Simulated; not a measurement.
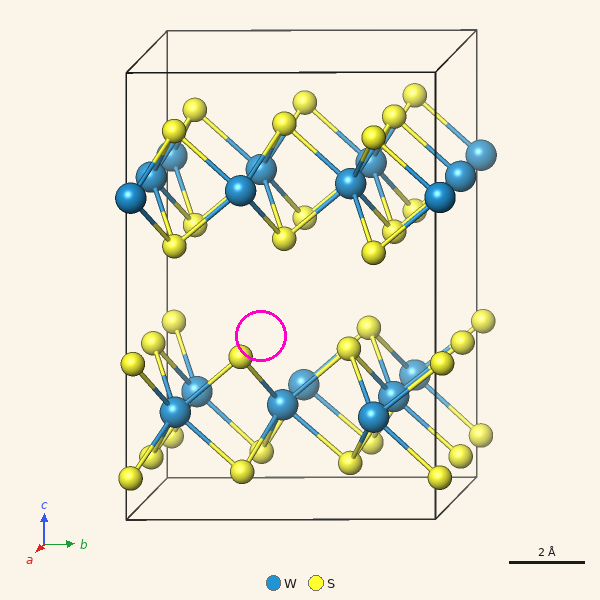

This ball-and-stick model is shown slightly off an axis. Thin lines show the supercell, with boundary atoms drawn in all their periodic places. The host is WS2, in a cell of 36 sites, and the cell carries a charge of -1. A ring marks the defect's site.

Question: Which defect is modelled here, and what are its neighbours?

Answer: A sulfur vacancy. Around the empty site lie three W at about 2.3 to 2.4 Å.

Level of theory and settings: DFT LDA, scalar-relativistic, plane waves, PAW, a basis cut at 420 eV, 2×2×2 k-points, Gaussian smearing of 0.01 eV, collinear spins.

Question: Is a magnetic moment found?

Answer: No net moment in this solution; with an odd number of electrons that comes from partly filled bands.

The atoms were relaxed in the host's cell with the program, DFT LDA, scalar-relativistic, plane waves, PAW.

Cost: the LDA relaxation behind this (35 atoms in its input) needed 3.9 min of wall time on 4 threads of Intel Xeon Platinum 8488C (Sapphire Rapids), with a peak memory of 2.6 GiB. The machine was shared, and the program was a development build.
